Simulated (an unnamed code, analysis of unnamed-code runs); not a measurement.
## Mn2+ on a Ca site in CaF2: hyperfine coupling, HSE06 on PBE structures

Subject: Mn2+ on a Ca site in CaF2. Wanted: its hyperfine coupling, in one set-up (HSE06 on PBE structures, 96-site cell, PBE lattice, 420 eV, k: 2x2x2 shifted 0.5 0.5 0.5 then the zone centre alone). The model is a cell of 96 host atoms with 1 Ca taken out and 1 Mn put in. The isotropic coupling follows from the spin density at the nucleus, the nuclear g-factor and the total spin. Exact exchange opens the gap, stiffens bonds and lessens the self-interaction error, at many times the cost.

What was measured. 55Mn, isotropic, printed as —97.8 10^-4 cm^-1: -293.2 MHz, by EPR (“Electronic structure of transition-atom impurities in semiconductors: Substitutional 3d impurities in silicon”, 1983, A. Zunger and U. Lindefelt). The runs below try to reproduce this.

Method: plane-wave PAW DFT, PBE; relaxation of all atoms of a defect supercell, in the unnamed code.

### Step 1. The structure

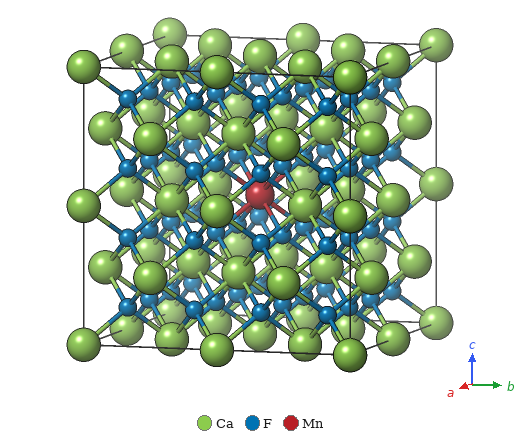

The starting structure, seen slightly off an axis (calcium green, fluorine blue, manganese red). Some periodic images of atoms are drawn too.

The cell holds 96 atoms: 31 Ca, 64 F and 1 Mn. Cell: a = 11.021 Å, b = 11.021 Å, c = 11.021 Å, α = 90.0°, β = 90.0°, γ = 90.0°. It derives from CaF2 (space group Fm-3m). Nearest the centre at fractional (0.500, 0.500, 0.500): Mn85 at 0.00 Å, F12 at 2.39 Å, F31 at 2.39 Å, F20 at 2.39 Å, F54 at 2.39 Å, F81 at 2.39 Å, F70 at 2.39 Å, F47 at 2.39 Å.

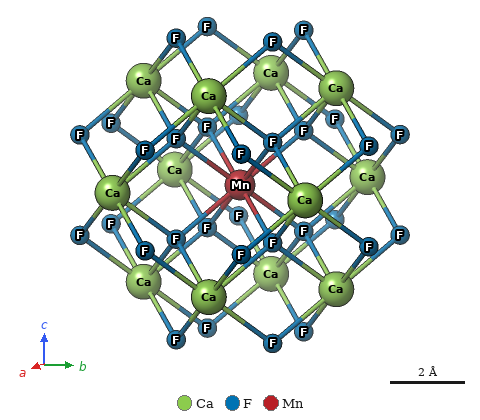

The atoms within 5 Å of the centre.

The host's primitive cell comes from a first run (plane-wave PAW DFT, PBE; relaxation of the host's cell and atoms): vectors of 3.896, 3.896 and 3.896 Å. That is 13.94 Å³ an atom, 2.7 % over the diffraction cell's volume. The supercell is built on it.

### Step 2. Relaxation, charge 0

Every later number rests on the structure around the defect, so the atoms are relaxed at the host's lattice first.

File relax/input.yaml:

```yaml
relax:
  f_tol: 0.02
  max_steps: 80
  escape_saddle: false
crystal:
  lattice:
    - [11.02087043, 0.0, 0.0]
    - [0.0, 11.02087043, 0.0]
    - [0.0, 0.0, 11.02087043]
  atoms:
    - { symbol: Ca, position: [0.0, 0.0, 0.0] }
    - { symbol: Ca, position: [0.0, 0.25, 0.25] }
[... 3 atom lines left out ...]
    - { symbol: F, position: [0.125, 0.375, 0.375] }
    - { symbol: F, position: [0.375, 0.125, 0.375] }
    - { symbol: F, position: [0.375, 0.375, 0.125] }
[... 3 atom lines left out ...]
    - { symbol: F, position: [0.375, 0.375, 0.375] }
[... 3 atom lines left out ...]
    - { symbol: Ca, position: [0.25, 0.25, 0.5] }
[... 3 atom lines left out ...]
    - { symbol: F, position: [0.375, 0.375, 0.625] }
[... 1 atom line left out ...]
    - { symbol: F, position: [0.125, 0.375, 0.625] }
    - { symbol: F, position: [0.375, 0.125, 0.625] }
    - { symbol: F, position: [0.375, 0.375, 0.875] }
[... 2 atom lines left out ...]
    - { symbol: Ca, position: [0.25, 0.5, 0.25] }
[... 3 atom lines left out ...]
    - { symbol: F, position: [0.375, 0.625, 0.375] }
[... 1 atom line left out ...]
    - { symbol: F, position: [0.125, 0.625, 0.375] }
[... 1 atom line left out ...]
    - { symbol: F, position: [0.375, 0.625, 0.125] }
    - { symbol: F, position: [0.375, 0.875, 0.375] }
[... 2 atom lines left out ...]
    - { symbol: Ca, position: [0.25, 0.5, 0.75] }
    - { symbol: Ca, position: [0.25, 0.75, 0.5] }
    - { symbol: F, position: [0.125, 0.625, 0.625] }
[... 1 atom line left out ...]
    - { symbol: F, position: [0.375, 0.625, 0.875] }
    - { symbol: F, position: [0.375, 0.875, 0.625] }
[... 2 atom lines left out ...]
    - { symbol: F, position: [0.375, 0.625, 0.625] }
[... 2 atom lines left out ...]
    - { symbol: Ca, position: [0.5, 0.25, 0.25] }
[... 3 atom lines left out ...]
    - { symbol: F, position: [0.625, 0.375, 0.375] }
[... 2 atom lines left out ...]
    - { symbol: F, position: [0.625, 0.125, 0.375] }
    - { symbol: F, position: [0.625, 0.375, 0.125] }
[... 1 atom line left out ...]
    - { symbol: F, position: [0.875, 0.375, 0.375] }
[... 1 atom line left out ...]
    - { symbol: Ca, position: [0.5, 0.25, 0.75] }
[... 1 atom line left out ...]
    - { symbol: Ca, position: [0.75, 0.25, 0.5] }
    - { symbol: F, position: [0.625, 0.125, 0.625] }
    - { symbol: F, position: [0.625, 0.375, 0.875] }
[... 1 atom line left out ...]
    - { symbol: F, position: [0.875, 0.375, 0.625] }
[... 1 atom line left out ...]
    - { symbol: F, position: [0.625, 0.375, 0.625] }
[... 3 atom lines left out ...]
    - { symbol: Ca, position: [0.5, 0.75, 0.25] }
    - { symbol: Ca, position: [0.75, 0.5, 0.25] }
[... 1 atom line left out ...]
    - { symbol: F, position: [0.625, 0.625, 0.125] }
    - { symbol: F, position: [0.625, 0.875, 0.375] }
    - { symbol: F, position: [0.875, 0.625, 0.375] }
[... 1 atom line left out ...]
    - { symbol: F, position: [0.625, 0.625, 0.375] }
[... 3 atom lines left out ...]
    - { symbol: Mn, position: [0.5, 0.5, 0.5], spin: 5.0 }
    - { symbol: Ca, position: [0.5, 0.75, 0.75] }
    - { symbol: Ca, position: [0.75, 0.5, 0.75] }
    - { symbol: Ca, position: [0.75, 0.75, 0.5] }
    - { symbol: F, position: [0.625, 0.625, 0.625] }
[... 3 atom lines left out ...]
    - { symbol: F, position: [0.625, 0.625, 0.875] }
    - { symbol: F, position: [0.625, 0.875, 0.625] }
    - { symbol: F, position: [0.875, 0.625, 0.625] }
    - { symbol: F, position: [0.875, 0.875, 0.875] }
basis:
  ecutwfc: 420
  xc_grid: 2
hamiltonian:
  xc: pbe
kpoints:
  mp_grid: { grid: [2, 2, 2], shift: [0.5, 0.5, 0.5] }
magnetization:
  spin_polarized: true
  initial_magnetization: 5
  spin_locking: { lock_magnetization: hard }
scf:
  occupations: { method: fermi_dirac, width: 0.01 }
  max_iter: 120
output:
  forces: true
checkpoint:
  write: "../relax.run"
  compress: false
  write_wavefunctions: true
  write_every: 100000
```

Command:

```bash
$ dft run input.yaml --threads 32 --pin off --max-ram 131891MiB --backend cuda --events-out ev --progress --plain --runs-dir out
```

Numbers of over 12 decimals in the logs are rounded to 6 here.

Log:

```text
[... repeated set-up lines and file paths are left out, and long positions are rounded to six places ...]
Engine: dft, aarch64-unknown-linux-gnu
Pseudopotentials: kind: paw
Pseudopotential: Ca, paw, valence charge 10, recommended cutoff 420 eV (normal), Ca.paw
Pseudopotential: F, paw, valence charge 7, recommended cutoff 420 eV (normal), F.paw
Pseudopotential: Mn, paw, valence charge 15, recommended cutoff 420 eV (normal), Mn.paw
Functional definition: PBE
  parameter kappa = 0.804
  parameter beta = 0.066725
  exchange = pbe_x(kappa = kappa, mu = beta*pi^2/3)
  correlation = pbe_c(beta = beta)
[...]
Crystal: 96 atoms, lattice volume = 1338.590 Å³
Basis set: ecut = 420 eV, 26145 PW (Γ), exchange–correlation on 150×150×150 points (8 copies of the dense FFT grid, shifted against one another)
Bands: 485, of which v1, the nominal top of the filled ones, is band 387 counted from 1 (386 counted from 0)
Symmetry: 48 space group operations
Space group: Pm-3m (ITA 221), of the structure as read, at distance tolerance 1.1e-4 Å
Magnetic group: BNS 221.92 (UNI 1594), of the structure as read, at distance tolerance 1.1e-4 Å
k-points: 1 of 8
Non-local potential: Ca, projectors of the file, l = 0: 3, l = 1: 2, l = 2: 2
Non-local potential: F, projectors of the file, l = 0: 2, l = 1: 2, l = 2: 1
Non-local potential: Mn, projectors of the file, l = 0: 3, l = 1: 2, l = 2: 3, l = 3: 1
PAW form: soft (Blöchl's): semilocal exchange-correlation on the pseudo side does not see the compensation charge
PAW one-centre angular grid: Ca, 110 points (default); XC on 64 Gauss nodes
PAW one-centre angular grid: F, 110 points (default); XC on 64 Gauss nodes
PAW one-centre angular grid: Mn, 590 points (default); XC on 64 Gauss nodes
Initial density: superposition of atomic densities (chi_scale 0.1, normalization cell, long waves kept (reshape's long-wave potential 0.08 eV rms))
Starting moments: Σ|m| = 5 μB on 1 of 96 sites
Initial wavefunctions: pseudopotential atomic-orbital guess
[...]
Functional: x = pbe(κ = 0.804, μ = 0.219515), c = pbe(β = 0.066725)
SCF iter   1: F=—  HF=-112267.990414 eV  |Δ(HF+E_count)|=         —  Δρ=1.45e-1 (↑8.13e-2 ↓1.45e-1)  dr2=6.49e2  dr2_m=2.83e1  M=5.000 μB ∫|m|=5.077 μB  Hψ=5341
preconditioner: auto → Resta (q_TF=auto, 2.490 Å⁻¹)  ε∞=4.2  [insulator: Δε(μ)=0.066 eV  Ē_g=15.079 eV  σ=0.010 eV  W_gap=0.52  n_scr=364 (ndim 8)  ℏωp=26.9 eV  f_vac=0.000  D(μ)=55.52/eV (n_scr^D=460)  ε∞_Penn≈4.2]
spin=Collinear: Resta preconditioning applied to the charge; magnetization (m = ρ↑ − ρ↓) channel mixes plain (no charge-response kernel on spin).
SCF iter   2: F=—  HF=-112186.859912 eV  |Δ(HF+E_count)|=    8.11e1  Δρ=1.02e-1 (↑1.02e-1 ↓3.58e-2)  dr2=3.79e2  dr2_m=1.67e1  M=5.000 μB ∫|m|=5.064 μB  Hψ=2806
SCF iter   3: F=—  HF=-112165.246099 eV  |Δ(HF+E_count)|=    2.16e1  Δρ=3.05e-2 (↑3.05e-2 ↓2.77e-2)  dr2=4.18e1  dr2_m=4.54e0  M=5.000 μB ∫|m|=5.115 μB  Hψ=2761
[...]
SCF iter  14: F=-112150.721529 eV  HF=-112150.721532 eV  |Δ(HF+E_count)|=   9.58e-6  Δρ=1.43e-5 (↑1.43e-5 ↓1.24e-5)  dr2=5.72e-6  dr2_m=1.01e-7  M=5.000 μB ∫|m|=5.021 μB  Hψ=2522
SCF 1 converged in 14 iterations: F = -112150.721529 eV  dr2 = 5.72e-6
  greatest PAW one-centre occupation: 1.004 electrons in one spin orbital (limit 2), on the Mn atom at site 84 (counted from 0), in its partial waves of l = 1
relax step   1: F+E_penalty+E_count = -112150.72152878 eV  Δ(F+E_penalty+E_count) = +0.000e0 eV  max|allowed force component| = 2.264e-1 eV/Å  Δτ_max = 0.0000 Å  (14 SCF iters, dr2 threshold 1.00e-5 eV, accepted)
[... the SCF cycles and remarks between the steps are left out from here to the last step ...]
relax step   2: F+E_penalty+E_count = -112150.81872631 eV  Δ(F+E_penalty+E_count) = -9.720e-2 eV  max|allowed force component| = 3.461e-2 eV/Å  Δτ_max = 0.0699 Å  (6 SCF iters, dr2 threshold 3.20e-6 eV, accepted)
[...]
SCF iter   1: F=—  HF=-112150.824190 eV  |Δ(HF+E_count)|=         —  Δρ=4.30e-4 (↑4.18e-4 ↓4.30e-4)  dr2=5.37e-3  dr2_m=6.96e-6  M=5.000 μB ∫|m|=5.021 μB  Hψ=2520
[...]
SCF iter   2: F=—  HF=-112150.823186 eV  |Δ(HF+E_count)|=   1.00e-3  Δρ=2.86e-4 (↑2.77e-4 ↓2.86e-4)  dr2=2.20e-3  dr2_m=3.89e-6  M=5.000 μB ∫|m|=5.021 μB  Hψ=1116
SCF iter   3: F=—  HF=-112150.825327 eV  |Δ(HF+E_count)|=   2.14e-3  Δρ=4.68e-5 (↑4.63e-5 ↓4.68e-5)  dr2=4.36e-5  dr2_m=2.28e-7  M=5.000 μB ∫|m|=5.021 μB  Hψ=1411
SCF iter   4: F=—  HF=-112150.824366 eV  |Δ(HF+E_count)|=   9.61e-4  Δρ=1.73e-5 (↑1.65e-5 ↓1.73e-5)  dr2=9.27e-6  dr2_m=2.37e-8  M=5.000 μB ∫|m|=5.020 μB  Hψ=1476
SCF iter   5: F=—  HF=-112150.824365 eV  |Δ(HF+E_count)|=   9.26e-7  Δρ=4.52e-6 (↑4.52e-6 ↓4.00e-6)  dr2=1.07e-6  dr2_m=4.04e-9  M=5.000 μB ∫|m|=5.020 μB  Hψ=1476
SCF iter   6: F=—  HF=-112150.824365 eV  |Δ(HF+E_count)|=   3.85e-7  Δρ=2.43e-6 (↑2.43e-6 ↓1.49e-6)  dr2=1.16e-7  dr2_m=6.52e-9  M=5.000 μB ∫|m|=5.020 μB  Hψ=1556
SCF iter   7: F=-112150.824366 eV  HF=-112150.824366 eV  |Δ(HF+E_count)|=   1.39e-8  Δρ=7.73e-7 (↑7.73e-7 ↓6.69e-7)  dr2=1.70e-8  dr2_m=1.37e-10  M=5.000 μB ∫|m|=5.020 μB  Hψ=2444
SCF 3 converged in 7 iterations: F = -112150.824366 eV  dr2 = 1.70e-8
relax step   3: F+E_penalty+E_count = -112150.82436552 eV  Δ(F+E_penalty+E_count) = -5.639e-3 eV  max|allowed force component| = 1.730e-2 eV/Å  Δτ_max = 0.0077 Å  (7 SCF iters, accepted)
[...]
NSCF: frozen V_eff on 1 k-points
the band table was solved once a step of the walk had ended and its energy, with any forces and stress, was formed, with the checks that follow a solve (4671 applications of the Hamiltonian). They found nothing against the state; [...]
SCF converged after 7 iterations
Stability checked in part: among states of this total moment the steps that led to this state did not find it unstable. No probe was made; neither looks for a lower state of another moment (fixed_total_moment; see scf.lower_state_search)
Magnetization: 5.0000 μB (389.0000 up, 384.0000 down)
Absolute magnetization: 5.0204 μB (∫|ρ↑−ρ↓|, with the PAW one-centre terms)
Spin contamination: 0.0040 ħ² per cell (⟨S²⟩ above its minimum at these occupations)
Per-site moments (μB) at R_I (Å): [(2.8176924279477807e-7, 0.984283), (6.280174758433182e-7, 0.984225), (6.280174758751873e-7, 0.984225), [... 6 left out ...]
Free energy (F): -112150.824366 eV
Harris-Foulkes:  -112150.824366 eV  (|F-HF|=1.49e-8)
Internal energy: -112150.824366 eV  (E = F + TS)
E sigma→0 (E₀):  -112150.824366 eV
Fermi energy:    7.135909 (↑ 7.813632, ↓ 5.974143) eV
--- Per-component energies (eV) ---
  E_band       = -6399.476562
  E_kinetic    = 22191.332239
  E_local      = -59979.120088  (includes V_loc(G=0)·N_el)
  E_nonlocal   = 6913.071988
  E_hartree    = 21544.105551
  E_xc         = -9531.219100
  E_vxc        = -12069.503481  (∫ρ·V_xc dr)
  E_paw        = -40753.617223  (= ΣΔE_a)
  E_vpaw       = -6543.598664  (= ΣTr[D̂ρ^β])
  E_aug_tail   = 0.130815  (compensation charges beyond the density's cutoff)
  E_ewald      = -52535.508548
  E_smearing   = -0.000000  (= −TS)
  E_closure    = 0.000000  (closes the sum)
  Σ components = -112150.824366   (vs F -112150.824366, Δ=0.00e0)
--- Forces (eV/Å), atoms counted from 1 ---
  atom   1  Ca     0.00000000     0.00000000     0.00000000
  atom   2  Ca    -0.00000000    -0.01730057    -0.01730057
  [... 4 atoms left out ...]
  [... 90 more lines of this table ...]
  max |Σ_I F_I| component: 2.34e-17 eV/Å
--- Band table (eV) ---
  k-point 0 ↑: bands = ["-74.6690", "-43.4245", "-43.4245", "-43.4245", "-33.1404", "-33.1395", "-33.1395", "-33.0954", "-33.0908", [... rest cut ...]
  k-point 0 ↓: bands = ["-69.5554", "-38.4068", "-38.4068", "-38.4068", "-33.1404", "-33.1395", "-33.1395", "-33.0951", "-33.0905", [... rest cut ...]
--- Relaxed structure (3 steps of the walk, 3 accepted, 0 SCFs on fresh bases) ---
  F+E_penalty+E_count = -112150.82436552 eV   max|allowed force component| = 1.730e-2 eV/Å
  atoms:
    - { symbol: Ca, position: [0, 0, 0] }
    - { symbol: Ca, position: [0, 0.250101, 0.250101] }
    [... 4 atoms left out ...]
  [... 90 more lines of this table ...]
```

Run time: 4.8 s. Hardware: 1 × NVIDIA GB200 with 32 threads of Arm Neoverse V2, shared host; peak memory 2.4 GiB; 14 s of CPU time.

(Part 1 of 2 ends here.)

[Logs are printed without paths, hosts, clocks, repeated set-up lines and the standing remarks that a program may print on its own settings, such as how far it seeks lower states.]

[Hosts, paths, dates, database ids (printed as entryN), source tags and the programs' standing remarks are cut or masked in the printed files.]

[For some hosts the program warned that the k-mesh of the response run may be too coarse for force constants and the static dielectric constant; such warnings are not shown here.]
